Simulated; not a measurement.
# TiO2: P on a O site, part 2 of 3

Aim: put P on a O site into a supercell of TiO2, relax it, and see where its spin, its levels and any extra charge sit.

DFT PBE, scalar-relativistic, plane waves, PAW.

## Step 4: The neutral defect

Input file input.yaml:

```yaml
crystal:
  lattice:
    - [-4.515, 5.497, 4.939]
    - [4.515, -5.497, 4.939]
    - [4.515, 5.497, -4.939]
  atoms:
    - { symbol: Ti, position: [0.1567878161, 0.0849844872, 0.0403405227], spin: 0.2 }
    - { symbol: Ti, position: [0.7059268307, 0.6252714511, 0.0926809248] }
    - { symbol: Ti, position: [0.7136933425, 0.1276620313, 0.5802517293] }
    - { symbol: Ti, position: [0.2268168298, 0.6338724625, 0.5890759512] }
    - { symbol: Ti, position: [0.0510802089, 0.1325958789, 0.4217820205] }
    - { symbol: Ti, position: [0.5517547385, 0.6419459324, 0.4244104722], spin: 0.2 }
    - { symbol: Ti, position: [0.5353882945, 0.1306862913, 0.9055789952] }
    - { symbol: Ti, position: [0.0262039251, 0.6196440023, 0.9164324225] }
    - { symbol: Ti, position: [0.8251989264, 0.3994391803, 0.4420839871] }
    - { symbol: Ti, position: [0.288302308, 0.8778808104, 0.4140595947] }
    - { symbol: Ti, position: [0.2902635528, 0.3676122971, 0.915271746] }
    - { symbol: Ti, position: [0.769119143, 0.8733960893, 0.9218271819] }
    - { symbol: Ti, position: [0.9596661535, 0.3752616735, 0.0852735587] }
    - { symbol: Ti, position: [0.4352766795, 0.8563307649, 0.0765665139] }
    - { symbol: Ti, position: [0.4799431975, 0.3869069177, 0.6038557127], spin: 0.2 }
    - { symbol: Ti, position: [0.9606616102, 0.8729619642, 0.574251239] }
    - { symbol: P, position: [0.4497261345, 0.2913546728, 0.2860618382], spin: 0.2 }
    - { symbol: O, position: [0.9056369157, 0.8492873908, 0.3248663485] }
    - { symbol: O, position: [0.9011585313, 0.33992289, 0.8290994859] }
    - { symbol: O, position: [0.4081098401, 0.8536563743, 0.8348652081] }
    - { symbol: O, position: [0.0092262893, 0.0681944908, 0.1697048499] }
    - { symbol: O, position: [0.5163825721, 0.5785653256, 0.1759001134] }
    - { symbol: O, position: [0.5211702798, 0.0764983694, 0.6716897954] }
    - { symbol: O, position: [0.0325926599, 0.5829576503, 0.6815817765] }
    - { symbol: O, position: [0.8530952596, 0.177628409, 0.4398325262] }
    - { symbol: O, position: [0.3521939659, 0.6753401607, 0.4413132435] }
    - { symbol: O, position: [0.335599077, 0.1602318855, 0.9243587091] }
    - { symbol: O, position: [0.8391765652, 0.6736974442, 0.9436475168] }
    - { symbol: O, position: [0.7303973842, 0.4065239467, 0.0588945026] }
    - { symbol: O, position: [0.2201619488, 0.8927608965, 0.0477527087] }
    - { symbol: O, position: [0.2455167849, 0.4068593893, 0.5451787124] }
    - { symbol: O, position: [0.7411624054, 0.9144104731, 0.5557147519] }
    - { symbol: O, position: [0.5750769576, 0.1923355456, 0.2050919368] }
    - { symbol: O, position: [0.0952650015, 0.6542477083, 0.1727132682] }
    - { symbol: O, position: [0.1004547583, 0.1621272229, 0.672560447] }
    - { symbol: O, position: [0.5951243187, 0.65891391, 0.6743955742] }
    - { symbol: O, position: [0.9898933426, 0.4290275686, 0.3299247248] }
    - { symbol: O, position: [0.4827596166, 0.9312076322, 0.3279231134] }
    - { symbol: O, position: [0.4809738899, 0.424375183, 0.8376134357] }
    - { symbol: O, position: [0.9543400865, 0.9038243988, 0.8033825509] }
    - { symbol: O, position: [0.1474736876, 0.3192692195, 0.0594739942] }
    - { symbol: O, position: [0.6418088433, 0.8272450679, 0.0616706246] }
    - { symbol: O, position: [0.6727270578, 0.3419829809, 0.5770219416] }
    - { symbol: O, position: [0.1565669306, 0.8251058619, 0.5569776833] }
    - { symbol: O, position: [0.2721743949, 0.0971686642, 0.4528151483] }
    - { symbol: O, position: [0.7815244838, 0.5999977456, 0.4413296378] }
    - { symbol: O, position: [0.7604832751, 0.099207344, 0.9571017231] }
    - { symbol: O, position: [0.2641209068, 0.5902514734, 0.9442259338] }
magnetization:
  spin_polarized: true
basis:
  ecutwfc: 420
  fft_grid_basis: typed
kpoints:
  mp_grid: { grid: [2, 2, 2] }
hamiltonian:
  xc: pbe
  pseudopotentials: { kind: paw }
scf:
  occupations: { method: gaussian, width: 0.05 }
output:
  forces: true
  stress: false
  eigenvalues: true
  bader: true
  write_density: true
  volumetric_format: npy
  populations: true
```

Command:

```sh
$ dft run input.yaml --threads 4 --pin off --max-ram 10240MiB --backend cpu --events-out ev --progress --plain --runs-dir out
```

Standard output:

```text
Warning: RAYON_NUM_THREADS=4 ignored (pool sized by the plan → 4); use --threads N
Engine: dft, x86_64-unknown-linux-gnu
Pseudopotentials: kind: paw
Pseudopotential: Ti, paw, valence charge 12, recommended cutoff 420 eV (normal), Ti.paw
Pseudopotential: P, paw, valence charge 5, recommended cutoff 420 eV (normal), P.paw
Pseudopotential: O, paw, valence charge 6, recommended cutoff 420 eV (normal), O.paw
Functional definition: PBE
  parameter kappa = 0.804
  parameter beta = 0.06672455060314922
  exchange = pbe_x(kappa = kappa, mu = beta*pi^2/3)
  correlation = pbe_c(beta = beta)
Crystal: 48 atoms, lattice volume = 490.323 Å³
Basis set: ecut = 420 eV, 9621 PW (Γ), exchange–correlation on 120×120×120 points (8 copies of the dense FFT grid, shifted against one another)
Bands: 240, of which v1, the nominal top of the filled ones, is band 192 counted from 1 (191 counted from 0)
Symmetry: 1 space group operations
Space group: P1 (ITA 1), of the structure as read, at distance tolerance 7.9e-5 Å
Magnetic group: BNS 1.1 (UNI 1), of the structure as read, at distance tolerance 7.9e-5 Å
k-points: 8
Non-local potential: Ti, projectors of the file, l = 0: 3, l = 1: 2, l = 2: 3, l = 3: 1
Non-local potential: P, projectors of the file, l = 0: 2, l = 1: 2, l = 2: 2
Non-local potential: O, projectors of the file, l = 0: 2, l = 1: 2, l = 2: 1
PAW form: soft (Blöchl's): semilocal exchange-correlation on the pseudo side does not see the compensation charge
PAW one-centre angular grid: Ti, 590 points (default); XC on 64 Gauss nodes
PAW one-centre angular grid: P, 110 points (default); XC on 64 Gauss nodes
PAW one-centre angular grid: O, 110 points (default); XC on 64 Gauss nodes
Initial density: superposition of atomic densities (chi_scale 0.1, normalization cell, long waves kept (reshape's long-wave potential 0.19 eV rms))
Starting moments: Σ|m| = 0.8 μB on 4 of 48 sites
Initial wavefunctions: pseudopotential atomic-orbital guess
Functional: x = pbe(κ = 0.804, μ = 0.2195149727645171), c = pbe(β = 0.06672455060314922)
SCF iter   1: F=—  HF=-58402.792142 eV  |F-HF|=—  |Δ(HF+E_count)|=         —  Δρ=3.34e-2 (↑3.23e-2 ↓3.34e-2)  dr2=2.25e1  dr2_m=3.48e-2  M=0.289 μB ∫|m|=0.347 μB  β_m=0.30  ethr=3.10e-3  ⟨swp⟩=6.0  Hψ=14759  notcnv=0  defer=54
Mixer restart at iter 1: flushing history
preconditioner: auto → Kerker (q_TF=auto, 2.618 Å⁻¹)  [metal: Δε(μ)=0.005 eV  Ē_g=9.893 eV  σ=0.050 eV  W_gap=0.06  n_scr=154 (ndim 8)  ℏωp=26.8 eV  f_vac=0.000  D(μ)=18.42/eV (n_scr^D=150)]
spin=Collinear: Kerker preconditioning applied to the charge; magnetization (m = ρ↑ − ρ↓) channel mixes plain (no charge-response kernel on spin).
SCF iter   2: F=—  HF=-58401.904945 eV  |F-HF|=—  |Δ(HF+E_count)|=   8.87e-1  Δρ=2.28e-2 (↑2.18e-2 ↓2.28e-2)  dr2=1.09e1  dr2_m=1.97e-2  M=0.283 μB ∫|m|=0.341 μB  β_m=0.51  ethr=3.10e-3  ⟨swp⟩=2.0  Hψ=4559  notcnv=0  defer=609
SCF iter   3: F=—  HF=-58402.434820 eV  |F-HF|=—  |Δ(HF+E_count)|=   5.30e-1  Δρ=1.10e-2 (↑1.08e-2 ↓1.10e-2)  dr2=4.32e0  dr2_m=1.23e-3  M=0.442 μB ∫|m|=0.484 μB  β_m=0.61  ethr=2.85e-3  ⟨swp⟩=2.9  Hψ=5907  notcnv=0  defer=609
SCF iter   4: F=—  HF=-58401.943886 eV  |F-HF|=—  |Δ(HF+E_count)|=   4.91e-1  Δρ=4.12e-3 (↑4.12e-3 ↓3.98e-3)  dr2=8.44e-1  dr2_m=2.99e-4  M=0.447 μB ∫|m|=0.508 μB  β_m=0.73  ethr=1.13e-3  ⟨swp⟩=2.3  Hψ=6184  notcnv=0  defer=558
SCF iter   5: F=—  HF=-58402.034751 eV  |F-HF|=—  |Δ(HF+E_count)|=   9.09e-2  Δρ=2.65e-3 (↑2.65e-3 ↓2.54e-3)  dr2=1.58e-1  dr2_m=4.15e-4  M=0.429 μB ∫|m|=0.507 μB  β_m=0.74  ethr=2.20e-4  ⟨swp⟩=2.4  Hψ=6212  notcnv=0  defer=558
SCF iter   6: F=—  HF=-58402.079398 eV  |F-HF|=—  |Δ(HF+E_count)|=   4.46e-2  Δρ=1.63e-3 (↑1.63e-3 ↓1.41e-3)  dr2=6.73e-2  dr2_m=4.15e-4  M=0.378 μB ∫|m|=0.466 μB  β_m=0.76  ethr=4.13e-5  ⟨swp⟩=2.5  Hψ=6755  notcnv=0  defer=517
SCF iter   7: F=—  HF=-58402.090092 eV  |F-HF|=—  |Δ(HF+E_count)|=   1.07e-2  Δρ=9.12e-4 (↑9.12e-4 ↓8.32e-4)  dr2=2.53e-2  dr2_m=6.24e-5  M=0.372 μB ∫|m|=0.456 μB  β_m=0.74  ethr=1.76e-5  ⟨swp⟩=2.0  Hψ=6971  notcnv=0  defer=517
SCF iter   8: F=—  HF=-58402.089484 eV  |F-HF|=—  |Δ(HF+E_count)|=   6.08e-4  Δρ=4.37e-4 (↑4.25e-4 ↓4.37e-4)  dr2=5.65e-3  dr2_m=2.86e-5  M=0.349 μB ∫|m|=0.431 μB  β_m=0.78  ethr=6.60e-6  ⟨swp⟩=2.0  Hψ=5635  notcnv=0  defer=517
SCF iter   9: F=—  HF=-58402.089608 eV  |F-HF|=—  |Δ(HF+E_count)|=   1.24e-4  Δρ=2.82e-4 (↑2.82e-4 ↓2.28e-4)  dr2=2.33e-3  dr2_m=2.36e-5  M=0.328 μB ∫|m|=0.405 μB  β_m=0.75  ethr=1.48e-6  ⟨swp⟩=2.0  Hψ=5391  notcnv=0  defer=517
[... 17 lines left out ...]
SCF 1 converged in 26 iterations: F = -58402.089812 eV  dr2 = 4.84e-8
Starting moments: Σ|m| = 32.2 μB on 17 of 48 sites
[... 2 lines left out ...]
spin=Collinear: Kerker preconditioning applied to the charge; magnetization (m = ρ↑ − ρ↓) channel mixes plain (no charge-response kernel on spin).
[... 8 lines left out ...]
spin-set hold released at iteration 8 (site moments contracting): the magnetisation degrees of freedom join the quasi-Newton model from the next iteration; the mixer history was flushed
[... 19 lines left out ...]
SCF 2 converged in 27 iterations: F = -58402.089812 eV  dr2 = 6.07e-8
WARN: the starting moments were not kept: the SCF closed with an absolute magnetisation of 6.5e-4 μB, where they sum to 0.8 μB in size (4 sites). That is at most 0.1 of that sum. Measured as dr2_m measures the in/out step, that magnetisation stands 1.5e-8 eV from none, at or under the dr2_threshold of 1.0e-7 eV: it is no larger than a step whose dr2_m would equal this threshold. The system may hold no moment; this SCF shows only that its start led to no more than that. To try another start: raise the starting moments (crystal.atoms[].spin, magnetization.per_species, magnetization.initial_magnetization, or on a non-collinear deck that types none of these the spinor_matrix: blocks that start its atoms; where the total moment is fixed, keep their sum and leave initial_magnetization as it is; typed ones take the place of any that the run laid by itself, positive ones on a crystal's lanthanoids without a Hubbard term where scf.initial_density.shell_occupations: [] is typed) or, if the notice of its spin-set hold's release reads "site moments contracting" or "site moments show no strong build", lengthen the hold (scf.mixing.spin_hold: { on: { confirm: 4 } }). Each may lead to a state that holds a moment. A second SCF, from the converged charge density, with the starting moments and any scf.initial_density.shell_occupations laid on it anew, would have followed, and was not run: the deck does not ask for one (magnetization.retry_lost_moments is false, the default). To let it run, set magnetization.retry_lost_moments: true and run the deck again, where that key's refused combinations let it; where memory then withholds it, that run's warning says so.
SCF converged after 26 iterations
Magnetization: 0.0005 μB (191.5003 up, 191.4997 down)
Absolute magnetization: 0.0007 μB (∫|ρ↑−ρ↓|, with the PAW one-centre terms)
Spin contamination: 0.0000 ħ² per cell (⟨S²⟩ above its minimum at these occupations)
Per-site moments (μB) at R_I (Å): [(2.7571260727259475e-5, 0.7699468572281941), (1.1230100292379728e-5, 0.7736843423892816), (2.6186932659263398e-5, 0.7695949549951906), (3.138591998929755e-5, 0.7754754690727594), (2.080946700796433e-5, 0.7861338457005722), (3.160228368106701e-5, 0.7717889600514615), (1.5097979781705044e-5, 0.7531016385663752), (2.6113403777486787e-5, 0.7690023155326489), (4.408346512747554e-5, 0.7775379783424061), (9.933133053265738e-6, 0.7561631006046451), (1.9853722034528542e-5, 0.7702221943228179), (1.7716497716997785e-5, 0.7683177567765819), (2.5572144083290287e-5, 0.7743268609669665), (1.9552668266308316e-5, 0.756444123590622), (3.079677719289521e-5, 0.7733394974672386), (1.8783616072699392e-5, 0.780423012698146), (-3.1514108187633177e-7, 0.6905888198242467), (-5.182210358659778e-7, 0.7763164387813926), (-1.990691519311322e-6, 0.7825157871522799), (-1.0817469713962244e-6, 0.7754754690727594), (-1.5581478594740384e-6, 0.7699468572281941), (-2.065794615664575e-6, 0.7799390570580895), (-1.462338745974051e-6, 0.7531016385663752), (-1.9561521451712764e-6, 0.7829945434533769), (-2.537531160122804e-6, 0.7861338457005722), (-3.1300052440895632e-6, 0.7717889600514615), (-1.6793803137026378e-6, 0.7679747113665423), (-1.3344411869482502e-6, 0.7690023155326489), (-7.770504941038978e-7, 0.7736843423892816), (-1.6896437329206692e-6, 0.7972295583505348), (-2.302851514122916e-6, 0.7826577276268805), (-1.295062484090077e-6, 0.7695949549951906), (-5.041317708612945e-7, 0.6905888198242467), (-4.0042886926474567e-7, 0.7826069914018041), (-1.5250960122261046e-6, 0.7702221943228179), (-1.0944449155813024e-6, 0.7683177567765819), (-2.740183524487864e-6, 0.7775379783424061), (-1.2809556814120211e-6, 0.7723283366882553), (-1.907132513604646e-6, 0.7812714691936699), (-1.2757129076590963e-6, 0.7703932163803521), (-1.737919949032359e-6, 0.7743268609669665), (-8.930944883024187e-7, 0.7710778294681938), (-2.97736051342768e-6, 0.7733394974672386), (-8.406408618779302e-7, 0.7832926994653008), (-1.489232141287752e-6, 0.7561631006046451), (-2.475888103432428e-6, 0.780423012698146), (-1.0758652547447814e-6, 0.7704875243786836), (-2.1691167387003662e-7, 0.756444123590622)]
Free energy (F): -58402.089812 eV
Harris-Foulkes:  -58402.089812 eV  (|F-HF|=4.17e-8)
Internal energy: -58402.064341 eV  (E = F + TS)
E sigma→0 (E₀):  -58402.077076 eV
Entropy (-TS):   -0.025472 eV (-0.531 meV/atom)
Fermi energy:    12.051916 eV
--- Per-component energies (eV) ---
  E_band       = -2853.142441
  E_kinetic    = 9905.600179
  E_local      = -23801.759520  (includes V_loc(G=0)·N_el)
  E_nonlocal   = 1573.249156
  E_hartree    = 9115.693014
  E_xc         = -3937.008338
  E_vxc        = -4969.240761  (∫ρ·V_xc dr)
  E_paw        = -22197.485996  (= ΣΔE_a)
  E_vpaw       = -3792.454950  (= ΣTr[D̂ρ^β])
  E_aug_tail   = 0.078051  (compensation charges beyond the density's cutoff)
  E_ewald      = -29060.430885
  E_smearing   = -0.025472  (= −TS)
  E_closure    = -0.000000  (closes the sum)
  Σ components = -58402.089812   (vs F -58402.089812, Δ=0.00e0)
--- Forces (eV/Å), atoms counted from 1 ---
  atom   1  Ti     0.00232405     0.00696168     0.02928258
  atom   2  Ti    -0.01560881    -0.00045154     0.00224111
  atom   3  Ti    -0.01558095     0.00041813     0.02279323
  atom   4  Ti    -0.01314623    -0.00914987     0.01092503
  atom   5  Ti     0.01946168    -0.00127557     0.01330551
  atom   6  Ti    -0.01361728     0.02482265     0.01187826
  atom   7  Ti     0.00386688     0.01262914    -0.00034175
  atom   8  Ti    -0.00114130     0.00220921     0.01099728
  atom   9  Ti    -0.01398666     0.01398455     0.00685989
  atom  10  Ti     0.01129713     0.00254877    -0.02189402
  atom  11  Ti    -0.00628022    -0.00346726    -0.01759325
  atom  12  Ti     0.01130733     0.00642434    -0.00279219
  atom  13  Ti     0.00208031     0.00627141    -0.00714788
  atom  14  Ti    -0.00772699    -0.00700971    -0.00747428
  atom  15  Ti     0.00720045     0.01032154    -0.02178075
  atom  16  Ti    -0.01053730    -0.00019550    -0.01234950
  atom  17  P     -0.02318364    -0.02634178    -0.00383752
  atom  18  O      0.00086159     0.00913434    -0.00813232
  atom  19  O     -0.00635815    -0.00506623    -0.00353623
  atom  20  O     -0.00179671     0.00711983     0.00756789
  atom  21  O     -0.00849331     0.00511718    -0.00668416
  atom  22  O      0.00255654     0.00865199    -0.00129013
  atom  23  O      0.00965981    -0.00205816    -0.00460410
  atom  24  O      0.00760560     0.00360413    -0.01002296
  atom  25  O      0.00106841     0.00034401    -0.00422902
  atom  26  O      0.00377113     0.00390907     0.00395481
  atom  27  O     -0.01618375    -0.01133739    -0.00145261
  atom  28  O      0.00356088    -0.01191042    -0.00689104
  atom  29  O      0.00267920    -0.00494167     0.00295501
  atom  30  O      0.00983030     0.00059383    -0.00882583
  atom  31  O     -0.00848145     0.00920401    -0.01009204
  atom  32  O      0.01646682     0.00099120    -0.00891140
  atom  33  O      0.01272496     0.00665874     0.01283618
  atom  34  O     -0.00305592    -0.00332976     0.00247732
  atom  35  O      0.00500438     0.00187928     0.00636113
  atom  36  O     -0.00597962    -0.01154315    -0.00154110
  atom  37  O      0.00232274    -0.00666930     0.00052746
  atom  38  O     -0.01114773     0.00645233     0.01436996
  atom  39  O     -0.00664448     0.01080155     0.00475394
  atom  40  O     -0.00325261     0.00702776     0.00170153
  atom  41  O      0.00720893    -0.00423079     0.00548553
  atom  42  O      0.00060693     0.00058908     0.00400670
  atom  43  O      0.01789136    -0.03307210    -0.00401305
  atom  44  O      0.00911867    -0.01068778    -0.00556168
  atom  45  O      0.01732953     0.00113664     0.00312091
  atom  46  O      0.00336951    -0.00814634    -0.00850434
  atom  47  O     -0.00125371    -0.01041324     0.00222536
  atom  48  O      0.00228213     0.00151382     0.00891648
  max |Σ_I F_I| component: 4.00e-5 eV/Å
--- Band table (eV; the first three rows and the last of 16) ---
[... 4 lines left out ...]
--- Löwdin populations: 48 sites ---
  site symbol       q [e]    m [muB]
     0     Ti     10.8346     0.0000
     1     Ti     10.6649     0.0000
     2     Ti     10.6623     0.0000
     3     Ti     10.6578     0.0000
     4     Ti     10.6444     0.0000
     5     Ti     10.8137     0.0001
     6     Ti     10.6678     0.0000
     7     Ti     10.6661     0.0000
     8     Ti     10.6930     0.0001
     9     Ti     10.6617     0.0000
    10     Ti     10.6640     0.0000
    11     Ti     10.6748     0.0000
    12     Ti     10.6515     0.0000
    13     Ti     10.6700     0.0000
    14     Ti     10.7828     0.0001
    15     Ti     10.6753     0.0000
    16      P      4.6841    -0.0000
    17      O      6.6394    -0.0000
    18      O      6.6435    -0.0000
    19      O      6.6577    -0.0000
    20      O      6.6270    -0.0000
    21      O      6.6363    -0.0000
    22      O      6.6273    -0.0000
    23      O      6.6253    -0.0000
    24      O      6.6469    -0.0000
    25      O      6.6382    -0.0000
    26      O      6.6510    -0.0000
    27      O      6.6515    -0.0000
    28      O      6.6382    -0.0000
    29      O      6.6431    -0.0000
    30      O      6.6605    -0.0000
    31      O      6.6216    -0.0000
    32      O      6.7094    -0.0000
    33      O      6.6408    -0.0000
    34      O      6.6442    -0.0000
    35      O      6.6334    -0.0000
    36      O      6.6274    -0.0000
    37      O      6.6516    -0.0000
    38      O      6.6412    -0.0000
    39      O      6.6288    -0.0000
    40      O      6.6469    -0.0000
    41      O      6.6346    -0.0000
    42      O      6.6521    -0.0000
    43      O      6.6452    -0.0000
    44      O      6.6250    -0.0000
    45      O      6.6369    -0.0000
    46      O      6.6528    -0.0000
    47      O      6.6137    -0.0000
  spilling = 0.003498 (of n_electrons = 383.000000)
--- Bader charges: 48 sites ---
  site symbol  charge [e]  shift [e]    m [muB]
     0     Ti      2.0888     0.0037     0.0000
     1     Ti      2.2535     0.0044     0.0000
     2     Ti      2.2583     0.0043     0.0000
     3     Ti      2.2511     0.0041     0.0000
     4     Ti      2.2704     0.0039     0.0000
     5     Ti      2.0875     0.0034     0.0000
     6     Ti      2.2401     0.0053     0.0000
     7     Ti      2.2422     0.0042     0.0000
     8     Ti      2.2242     0.0042     0.0001
     9     Ti      2.2529     0.0048     0.0000
    10     Ti      2.2535     0.0044     0.0000
    11     Ti      2.2415     0.0047     0.0000
    12     Ti      2.2626     0.0042     0.0000
    13     Ti      2.2397     0.0050     0.0000
    14     Ti      2.1181     0.0034     0.0000
    15     Ti      2.2460     0.0044     0.0000
    16      P      0.2205     0.0004     0.0000
    17      O     -1.1453     0.0022     0.0000
    18      O     -1.1456     0.0021     0.0000
    19      O     -1.1608     0.0020     0.0000
    20      O     -1.1418     0.0025     0.0000
    21      O     -1.1451     0.0023     0.0000
    22      O     -1.1375     0.0028     0.0000
    23      O     -1.1444     0.0024     0.0000
    24      O     -1.1507     0.0021     0.0000
    25      O     -1.1454     0.0024     0.0000
    26      O     -1.1477     0.0020     0.0000
    27      O     -1.1523     0.0021     0.0000
    28      O     -1.1391     0.0023     0.0000
    29      O     -1.1468     0.0020     0.0000
    30      O     -1.1580     0.0019     0.0000
    31      O     -1.1329     0.0026     0.0000
    32      O     -1.3930     0.0010     0.0000
    33      O     -1.1458     0.0021     0.0000
    34      O     -1.1477     0.0022     0.0000
    35      O     -1.1562     0.0026     0.0000
    36      O     -1.1344     0.0024     0.0000
    37      O     -1.1518     0.0022     0.0000
    38      O     -1.1499     0.0024     0.0000
    39      O     -1.1421     0.0026     0.0000
    40      O     -1.1577     0.0021     0.0000
    41      O     -1.1376     0.0024     0.0000
    42      O     -1.1560     0.0020     0.0000
    43      O     -1.1468     0.0021     0.0000
    44      O     -1.1287     0.0025     0.0000
    45      O     -1.1364     0.0022     0.0000
    46      O     -1.1535     0.0022     0.0000
    47      O     -1.1197     0.0029     0.0000
  estimated error of the sums over rays = 6.5e-4 e
```

Run time: 2.4 min. Hardware: 4 threads of AMD EPYC 9R45 (Zen 5), shared host; peak memory 3.4 GiB.

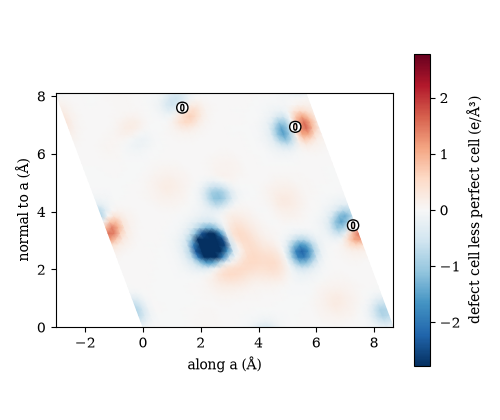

Density of the defect cell less that of the perfect one in a lattice plane of the grid's cell (edges 8.66 and 8.66 Å, at 0.325 of the third edge), which holds O; moved atoms show as pairs of gain and loss.

(Part 2 of 3 ends here.)
